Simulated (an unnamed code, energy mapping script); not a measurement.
## EuCd2P2: exchange couplings from total energies

Wanted: the magnetic order of EuCd2P2, its couplings and an estimate of its ordering temperature, by PBE+U (6 eV).

Calculated with the unnamed code; PBE with U = 6 eV on Eu f, ortho-atomic projectors; plane waves, U on orthogonalised atomic orbitals unless named otherwise, collinear spin, no spin–orbit coupling.

**What experiment says.**

For EuCd2P2, trigonal layered P-3m1 (single crystal), “Optical properties and carrier localization in the layered phosphide EuCd2P2” (2022, arxiv:2209.10606) quotes earlier work: ordering temperature (Neel temperature) about 11.5 K [literature value quoted in introduction].

Most raw output is cut from this account.

### Step 1. The starting structure

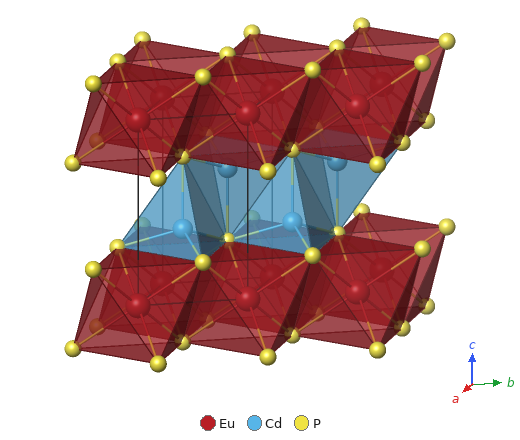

Start, viewed slightly off an axis; europium red, cadmium blue, phosphorus yellow. 1×2×1 cells are drawn. Some periodic images of atoms are drawn too.

The cell comes from a database of computed structures, and need not be the one that the compound takes in experiment.

A Hubbard U penalises fractional filling of the shell. It raises the cost of virtual hops to the neighbours, so couplings that rest on such hops usually weaken.

### Step 2. Which atoms carry moments

One run in the crystal's own cell, under PBE with U = 5.4 eV on Eu f, ortho-atomic projectors, shows which elements keep a moment. Transition or f elements with 0.3 μB or more enter the spin model; moments induced on other atoms do not.

File input.yaml:

```yaml
crystal:
  lattice:
    - [4.339728551, 0.0, 0.0]
    - [-2.169864275, 3.758315171, 0.0]
    - [0.0, 0.0, 7.13261692]
  atoms:
    - { symbol: Eu, position: [0.0, 0.0, 0.0], spin: 7.0 }
    - { symbol: Cd, position: [0.666666667, 0.333333333, 0.36159118] }
    - { symbol: Cd, position: [0.333333333, 0.666666667, 0.63840882] }
    - { symbol: P, position: [0.666666667, 0.333333333, 0.75297234] }
    - { symbol: P, position: [0.333333333, 0.666666667, 0.24702766] }
magnetization:
  spin_polarized: true
kpoints:
  mp_grid: { grid: [8, 8, 4] }
hamiltonian:
  xc: pbe
  hubbard:
    sites: [{ species: Eu, l: f, u_eff: 5.4 }]
    projectors: ortho-atomic
scf:
  occupations: { method: fermi_dirac, width: 0.1 }
output:
  eigenvalues: true
```

Started as:

```bash
$ dft run input.yaml --threads 4 --pin off --max-ram 8192MiB --backend cpu --events-out ev --progress --plain --runs-dir out
```

Elapsed: 18 s, on 4 threads of Arm Neoverse V1, shared host; peak memory 0.64 GiB.

Spin moment in the sphere by atom:

```
atom  spin moment in the sphere (μB)
 Eu1                            6.88
 Cd2                            0.00
 Cd3                            0.00
  P4                           -0.03
  P5                           -0.03
```

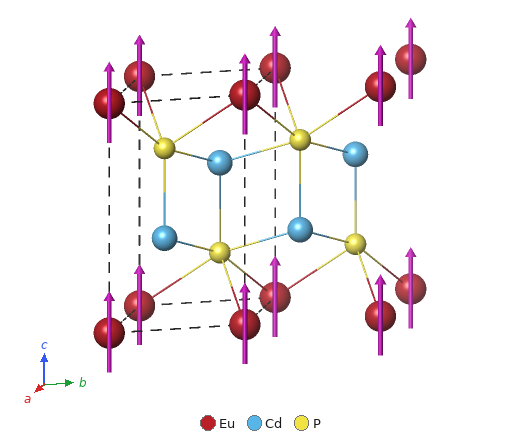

Spin moment in the sphere as arrows, the longest 6.88 μB. Up and down stand for the sign. Arrows give size and sign along the axis of quantisation, drawn up and down the page. Bonds to atoms that aren't drawn are left out. 1×2×1 cells are drawn. Some periodic images of atoms are drawn too.

The run ends ferromagnetic; Eu carries the moments.

### Step 3. Seed run in the crystal's own cell

A corrected shell can settle in several orbital fillings. One parallel run, with an occupation width a fifth wider than the orders use, therefore is to supply the occupation matrices. All orders start from them.

Edit input.yaml of step 2 so:

```diff
@@ -18,6 +18,6 @@
   hubbard:
-    sites: [{ species: Eu, l: f, u_eff: 5.4 }]
+    sites: [{ species: Eu, l: f, u_eff: 6.0 }]
     projectors: ortho-atomic
 scf:
-  occupations: { method: fermi_dirac, width: 0.1 }
+  occupations: { method: fermi_dirac, width: 0.12 }
 output:
```

It took 17 s on 4 threads; peak memory 0.63 GiB; 64 s of CPU time.

Read from the output:

```yaml
final_state: ferromagnetic
electrons_in_the_corrected_shells: 6.963 e
largest_moment: 6.89 μB
```

### Step 4. Run 1 (parallel; cell A, 10 atoms)

The parallel order is the zero of energy for this cell and mesh.

File input.yaml:

```yaml
crystal:
  lattice:
    - [-4.339728551, 0.0, 0.0]
    - [1.0e-09, 7.516630342, 0.0]
    - [2.169864275, -3.758315171, -7.13261692]
  atoms:
    - { symbol: Eu, position: [0.0, 0.0, 0.0], spin: 7.0 }
    - { symbol: Eu, position: [0.5, 0.5, 0.0], spin: 7.0 }
    - { symbol: Cd, position: [0.31920441, 0.985871076, 0.63840882] }
    - { symbol: Cd, position: [0.81920441, 0.485871077, 0.63840882] }
    - { symbol: Cd, position: [0.68079559, 0.014128924, 0.36159118] }
    - { symbol: Cd, position: [0.18079559, 0.514128923, 0.36159118] }
    - { symbol: P, position: [0.12351383, 0.790180496, 0.24702766] }
    - { symbol: P, position: [0.62351383, 0.290180497, 0.24702766] }
    - { symbol: P, position: [0.87648617, 0.209819504, 0.75297234] }
    - { symbol: P, position: [0.37648617, 0.709819503, 0.75297234] }
magnetization:
  spin_polarized: true
kpoints:
  mp_grid: { grid: [7, 5, 7] }
hamiltonian:
  xc: pbe
  hubbard:
    sites:
      - { species: Eu, l: f, u_eff: 6.0 }
      - { site: 0, l: f, u_eff: 6.0, starting_ns: [{ spin: up, occupation_matrix: eu1_major }, { spin: down, occupation_matrix: eu1_minor }] }
      - { site: 1, l: f, u_eff: 6.0, starting_ns: [{ spin: up, occupation_matrix: eu1_major }, { spin: down, occupation_matrix: eu1_minor }] }
    projectors: ortho-atomic
    occupation_matrices:
      eu1_major:
        matrix:
          - [0.995, 0.0, 0.0, 0.0, 0.0, 0.0, 0.002]
          - [0.0, 0.993, 0.0, 0.0, -0.002, 0.0, 0.0]
          - [0.0, 0.0, 0.993, -0.002, 0.0, 0.0, 0.0]
          - [0.0, 0.0, -0.002, 0.992, 0.0, 0.0, 0.0]
          - [0.0, -0.002, 0.0, 0.0, 0.992, 0.0, 0.0]
          - [0.0, 0.0, 0.0, 0.0, 0.0, 0.995, 0.0]
          - [0.002, 0.0, 0.0, 0.0, 0.0, 0.0, 0.992]
      eu1_minor:
        matrix:
          - [0.002, 0.0, 0.0, 0.0, 0.0, 0.0, -0.001]
          - [0.0, 0.001, 0.0, 0.0, 0.0, 0.0, 0.0]
          - [0.0, 0.0, 0.001, 0.0, 0.0, 0.0, 0.0]
          - [0.0, 0.0, 0.0, 0.003, 0.0, 0.0, 0.0]
          - [0.0, 0.0, 0.0, 0.0, 0.003, 0.0, 0.0]
          - [0.0, 0.0, 0.0, 0.0, 0.0, 0.001, 0.0]
          - [-0.001, 0.0, 0.0, 0.0, 0.0, 0.0, 0.002]
scf:
  occupations: { method: fermi_dirac, width: 0.1 }
output:
  eigenvalues: true
  write_density: true
  write_potential: true
  elf: true
  volumetric_format: npy
```

Wall time 95 s (4 threads); peak memory 2.5 GiB; 6 min of CPU time.

Spin moment in the sphere by atom:

```
atom  spin moment in the sphere (μB)
 Eu1                            6.89
 Eu2                            6.89
 Cd3                            0.00
 Cd4                            0.00
 Cd5                            0.00
 Cd6                            0.00
  P7                           -0.03
  P8                           -0.03
  P9                           -0.03
 P10                           -0.03
```

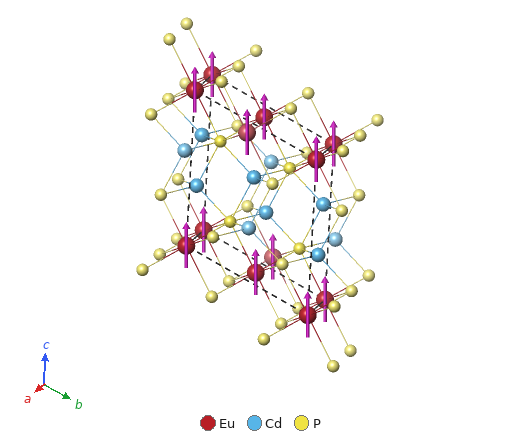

Spin moment in the sphere as arrows, the longest 6.89 μB. Up and down stand for the sign. Arrows give size and sign along the axis of quantisation, drawn up and down the page. Some periodic images of atoms are drawn too.

The run ends ferromagnetic.

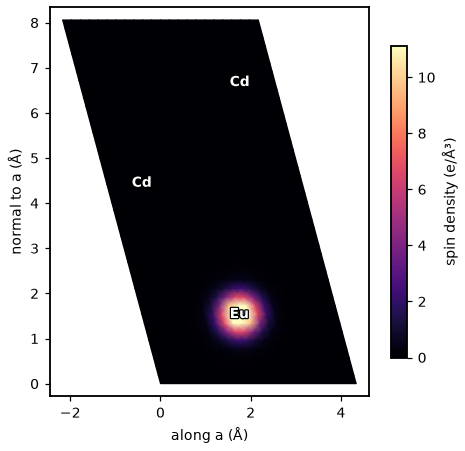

Spin density in the ac plane at fractional y = 0.000, with atoms of Eu and Cd within 0.2 Å of it. The map starts off the cell's origin, so that atoms lie inside it.

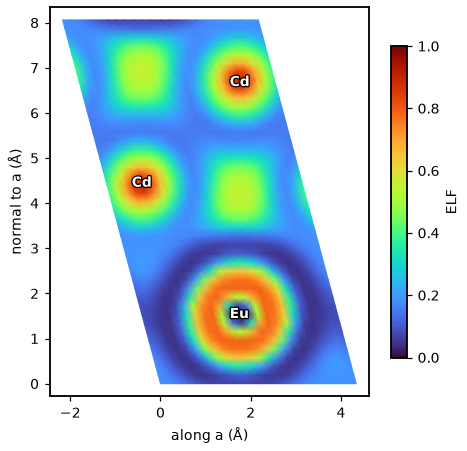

ELF in the ac plane at fractional y = 0.000, with atoms of Eu and Cd within 0.2 Å of it. It is the smooth field of the valence electrons, not physical close to the nuclei. The map starts off the cell's origin, so that atoms lie inside it.

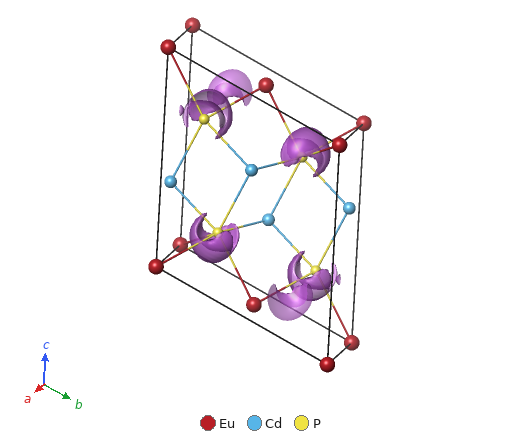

Surface of ELF = 0.83. Bonds to atoms that aren't drawn are left out.

### Step 5. Order 2: compensated +−, cell A of 10 atoms

This order reverses 4 of the 6 neighbours at 4.34 Å and 2 of the 2 neighbours at 7.13 Å, counted for an average magnetic atom.

Edit input.yaml of step 4 so:

```diff
@@ -7,3 +7,3 @@
     - { symbol: Eu, position: [0.0, 0.0, 0.0], spin: 7.0 }
-    - { symbol: Eu, position: [0.5, 0.5, 0.0], spin: 7.0 }
+    - { symbol: Eu, position: [0.5, 0.5, 0.0], spin: -7.0 }
     - { symbol: Cd, position: [0.31920441, 0.985871076, 0.63840882] }
@@ -26,3 +26,3 @@
       - { site: 0, l: f, u_eff: 6.0, starting_ns: [{ spin: up, occupation_matrix: eu1_major }, { spin: down, occupation_matrix: eu1_minor }] }
-      - { site: 1, l: f, u_eff: 6.0, starting_ns: [{ spin: up, occupation_matrix: eu1_major }, { spin: down, occupation_matrix: eu1_minor }] }
+      - { site: 1, l: f, u_eff: 6.0, starting_ns: [{ spin: up, occupation_matrix: eu1_minor }, { spin: down, occupation_matrix: eu1_major }] }
     projectors: ortho-atomic
```

Run time: 95 s. Hardware: 4 threads; peak memory 2.6 GiB.

Spin moment in the sphere by atom:

```
atom  spin moment in the sphere (μB)
 Eu1                            6.89
 Eu2                           -6.89
 Cd3                            0.00
 Cd4                            0.00
 Cd5                            0.00
 Cd6                            0.00
  P7                            0.01
  P8                           -0.01
  P9                            0.01
 P10                           -0.01
```

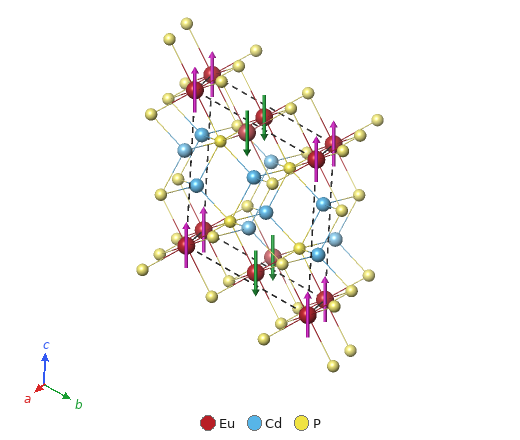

Spin moment in the sphere as arrows, the longest 6.89 μB. Up and down stand for the sign. Arrows give size and sign along the axis of quantisation, drawn up and down the page. The two directions have two colours. Some periodic images of atoms are drawn too.

The run ends antiferromagnetic, 2.92 meV a magnetic atom above the parallel order of its cell.

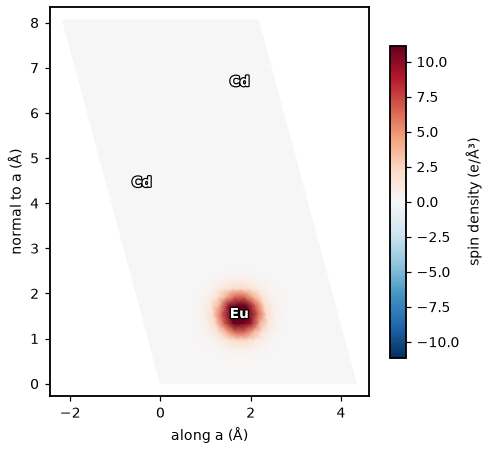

Spin density in the ac plane at fractional y = 0.000, with atoms of Eu and Cd within 0.2 Å of it. The map starts off the cell's origin, so that atoms lie inside it.

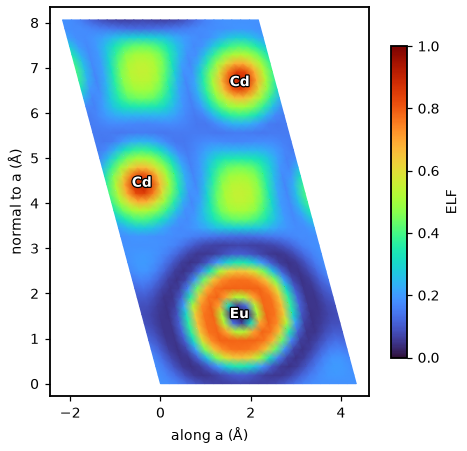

ELF in the ac plane at fractional y = 0.000, with atoms of Eu and Cd within 0.2 Å of it. It is the smooth field of the valence electrons, not physical close to the nuclei. The map starts off the cell's origin, so that atoms lie inside it.

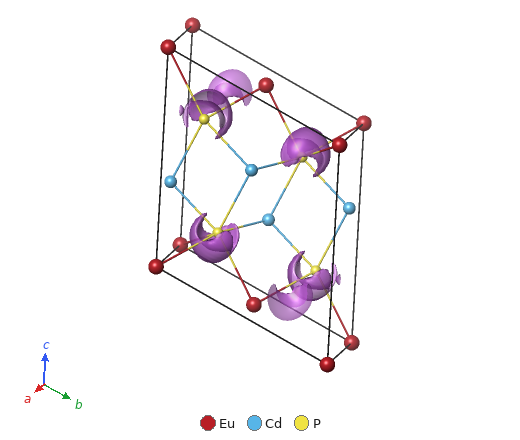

Surface of ELF = 0.83. Bonds to atoms that aren't drawn are left out.

### Step 6. Order 3: parallel, cell B of 10 atoms

A new cell needs its own zero of energy.

This run holds the same structure in another cell (b 7.517 → 7.133 Å, c 8.349 → 7.517 Å, α 116.8 → 90.0°, β 105.1 → 90.0°).

File input.yaml:

```yaml
crystal:
  lattice:
    - [-4.339728551, 0.0, 0.0]
    - [0.0, 0.0, -7.13261692]
    - [-1.0e-09, -7.516630342, 0.0]
  atoms:
    - { symbol: Eu, position: [0.5, 0.0, 0.5], spin: 7.0 }
    - { symbol: Eu, position: [0.0, 0.0, 0.0], spin: 7.0 }
    - { symbol: Cd, position: [0.0, 0.63840882, 0.333333334] }
    - { symbol: Cd, position: [0.499999999, 0.63840882, 0.833333334] }
    - { symbol: Cd, position: [0.500000001, 0.36159118, 0.166666666] }
    - { symbol: Cd, position: [0.0, 0.36159118, 0.666666666] }
    - { symbol: P, position: [0.0, 0.24702766, 0.333333334] }
    - { symbol: P, position: [0.499999999, 0.24702766, 0.833333334] }
    - { symbol: P, position: [0.500000001, 0.75297234, 0.166666666] }
    - { symbol: P, position: [0.0, 0.75297234, 0.666666666] }
magnetization:
  spin_polarized: true
kpoints:
  mp_grid: { grid: [7, 4, 4] }
hamiltonian:
  xc: pbe
  hubbard:
    sites:
      - { species: Eu, l: f, u_eff: 6.0 }
      - { site: 0, l: f, u_eff: 6.0, starting_ns: [{ spin: up, occupation_matrix: eu1_major }, { spin: down, occupation_matrix: eu1_minor }] }
      - { site: 1, l: f, u_eff: 6.0, starting_ns: [{ spin: up, occupation_matrix: eu1_major }, { spin: down, occupation_matrix: eu1_minor }] }
    projectors: ortho-atomic
    occupation_matrices:
      eu1_major:
        matrix:
          - [0.995, 0.0, 0.0, 0.0, 0.0, 0.0, 0.002]
          - [0.0, 0.993, 0.0, 0.0, -0.002, 0.0, 0.0]
          - [0.0, 0.0, 0.993, -0.002, 0.0, 0.0, 0.0]
          - [0.0, 0.0, -0.002, 0.992, 0.0, 0.0, 0.0]
          - [0.0, -0.002, 0.0, 0.0, 0.992, 0.0, 0.0]
          - [0.0, 0.0, 0.0, 0.0, 0.0, 0.995, 0.0]
          - [0.002, 0.0, 0.0, 0.0, 0.0, 0.0, 0.992]
      eu1_minor:
        matrix:
          - [0.002, 0.0, 0.0, 0.0, 0.0, 0.0, -0.001]
          - [0.0, 0.001, 0.0, 0.0, 0.0, 0.0, 0.0]
          - [0.0, 0.0, 0.001, 0.0, 0.0, 0.0, 0.0]
          - [0.0, 0.0, 0.0, 0.003, 0.0, 0.0, 0.0]
          - [0.0, 0.0, 0.0, 0.0, 0.003, 0.0, 0.0]
          - [0.0, 0.0, 0.0, 0.0, 0.0, 0.001, 0.0]
          - [-0.001, 0.0, 0.0, 0.0, 0.0, 0.0, 0.002]
scf:
  occupations: { method: fermi_dirac, width: 0.1 }
output:
  eigenvalues: true
```

Wall time 48 s (4 threads); peak memory 1.7 GiB; 3 min of CPU time.

The run ends ferromagnetic. For each magnetic atom its energy differs from the parallel run of the first cell by 0.77 meV, an error that one common reference would have brought in.

### Step 7. Run 4 (compensated +−; cell B, 10 atoms)

This order reverses 4 of the 6 neighbours at 4.34 Å and 0 of the 2 neighbours at 7.13 Å, counted for an average magnetic atom.

Edit input.yaml of step 6 so:

```diff
@@ -7,3 +7,3 @@
     - { symbol: Eu, position: [0.5, 0.0, 0.5], spin: 7.0 }
-    - { symbol: Eu, position: [0.0, 0.0, 0.0], spin: 7.0 }
+    - { symbol: Eu, position: [0.0, 0.0, 0.0], spin: -7.0 }
     - { symbol: Cd, position: [0.0, 0.63840882, 0.333333334] }
@@ -26,3 +26,3 @@
       - { site: 0, l: f, u_eff: 6.0, starting_ns: [{ spin: up, occupation_matrix: eu1_major }, { spin: down, occupation_matrix: eu1_minor }] }
-      - { site: 1, l: f, u_eff: 6.0, starting_ns: [{ spin: up, occupation_matrix: eu1_major }, { spin: down, occupation_matrix: eu1_minor }] }
+      - { site: 1, l: f, u_eff: 6.0, starting_ns: [{ spin: up, occupation_matrix: eu1_minor }, { spin: down, occupation_matrix: eu1_major }] }
     projectors: ortho-atomic
```

Elapsed: 26 s, on 4 threads; peak memory 1.7 GiB; 1.7 min of CPU time.

The run ends antiferromagnetic, 2.72 meV a magnetic atom above the parallel order of its cell (energies taken at zero occupation width, not the printed F).

### Step 8. Run 5 (parallel; cell C, 10 atoms)

This run holds the same structure in another cell (b 7.133 → 4.340 Å, c 7.517 → 14.265 Å, γ 90.0 → 120.0°).

File input.yaml:

```yaml
crystal:
  lattice:
    - [4.339728551, 0.0, 0.0]
    - [-2.169864275, 3.758315171, 0.0]
    - [0.0, 0.0, 14.26523384]
  atoms:
    - { symbol: Eu, position: [0.0, 0.0, 0.0], spin: 7.0 }
    - { symbol: Eu, position: [0.0, 0.0, 0.5], spin: 7.0 }
    - { symbol: Cd, position: [0.666666667, 0.333333333, 0.18079559] }
    - { symbol: Cd, position: [0.666666667, 0.333333333, 0.68079559] }
    - { symbol: Cd, position: [0.333333333, 0.666666667, 0.31920441] }
    - { symbol: Cd, position: [0.333333333, 0.666666667, 0.81920441] }
    - { symbol: P, position: [0.666666667, 0.333333333, 0.37648617] }
    - { symbol: P, position: [0.666666667, 0.333333333, 0.87648617] }
    - { symbol: P, position: [0.333333333, 0.666666667, 0.12351383] }
    - { symbol: P, position: [0.333333333, 0.666666667, 0.62351383] }
magnetization:
  spin_polarized: true
kpoints:
  mp_grid: { grid: [8, 8, 2] }
hamiltonian:
  xc: pbe
  hubbard:
    sites:
      - { species: Eu, l: f, u_eff: 6.0 }
      - { site: 0, l: f, u_eff: 6.0, starting_ns: [{ spin: up, occupation_matrix: eu1_major }, { spin: down, occupation_matrix: eu1_minor }] }
      - { site: 1, l: f, u_eff: 6.0, starting_ns: [{ spin: up, occupation_matrix: eu1_major }, { spin: down, occupation_matrix: eu1_minor }] }
    projectors: ortho-atomic
    occupation_matrices:
      eu1_major:
        matrix:
          - [0.995, 0.0, 0.0, 0.0, 0.0, 0.0, 0.002]
          - [0.0, 0.993, 0.0, 0.0, -0.002, 0.0, 0.0]
          - [0.0, 0.0, 0.993, -0.002, 0.0, 0.0, 0.0]
          - [0.0, 0.0, -0.002, 0.992, 0.0, 0.0, 0.0]
          - [0.0, -0.002, 0.0, 0.0, 0.992, 0.0, 0.0]
          - [0.0, 0.0, 0.0, 0.0, 0.0, 0.995, 0.0]
          - [0.002, 0.0, 0.0, 0.0, 0.0, 0.0, 0.992]
      eu1_minor:
        matrix:
          - [0.002, 0.0, 0.0, 0.0, 0.0, 0.0, -0.001]
          - [0.0, 0.001, 0.0, 0.0, 0.0, 0.0, 0.0]
          - [0.0, 0.0, 0.001, 0.0, 0.0, 0.0, 0.0]
          - [0.0, 0.0, 0.0, 0.003, 0.0, 0.0, 0.0]
          - [0.0, 0.0, 0.0, 0.0, 0.003, 0.0, 0.0]
          - [0.0, 0.0, 0.0, 0.0, 0.0, 0.001, 0.0]
          - [-0.001, 0.0, 0.0, 0.0, 0.0, 0.0, 0.002]
scf:
  occupations: { method: fermi_dirac, width: 0.1 }
output:
  eigenvalues: true
```

The job ended after 22 s (4 threads; peak memory 1.2 GiB).

The run ends ferromagnetic. For each magnetic atom its energy differs from the parallel run of the first cell by 0.86 meV, an error that one common reference would have brought in.

### Step 9. Run 6 (compensated +−; cell C, 10 atoms)

This order reverses 0 of the 6 neighbours at 4.34 Å and 2 of the 2 neighbours at 7.13 Å, counted for an average magnetic atom.

Edit input.yaml of step 8 so:

```diff
@@ -7,3 +7,3 @@
     - { symbol: Eu, position: [0.0, 0.0, 0.0], spin: 7.0 }
-    - { symbol: Eu, position: [0.0, 0.0, 0.5], spin: 7.0 }
+    - { symbol: Eu, position: [0.0, 0.0, 0.5], spin: -7.0 }
     - { symbol: Cd, position: [0.666666667, 0.333333333, 0.18079559] }
@@ -26,3 +26,3 @@
       - { site: 0, l: f, u_eff: 6.0, starting_ns: [{ spin: up, occupation_matrix: eu1_major }, { spin: down, occupation_matrix: eu1_minor }] }
-      - { site: 1, l: f, u_eff: 6.0, starting_ns: [{ spin: up, occupation_matrix: eu1_major }, { spin: down, occupation_matrix: eu1_minor }] }
+      - { site: 1, l: f, u_eff: 6.0, starting_ns: [{ spin: up, occupation_matrix: eu1_minor }, { spin: down, occupation_matrix: eu1_major }] }
     projectors: ortho-atomic
```

Elapsed: 12 s, on 4 threads; peak memory 1.2 GiB.

The run ends antiferromagnetic, 0.07 meV a magnetic atom above the parallel order of its cell (energies taken at zero occupation width, not the printed F).

(Continued in part 2 of 2.)

[Logs and program files are shortened in this print: banners, set-up blocks, solver, clock and traceback lines can be left out without a mark of their own.]

[Logs are printed without paths, hosts, clocks, repeated set-up lines and the standing remarks that a program may print on its own settings, such as how far it seeks lower states.]

[Hosts, paths, dates, database ids (printed as entryN), source tags and the programs' standing remarks are cut or masked in the printed files.]

[Where a cell is said to come from a database of computed structures, the database is the Materials Project.]
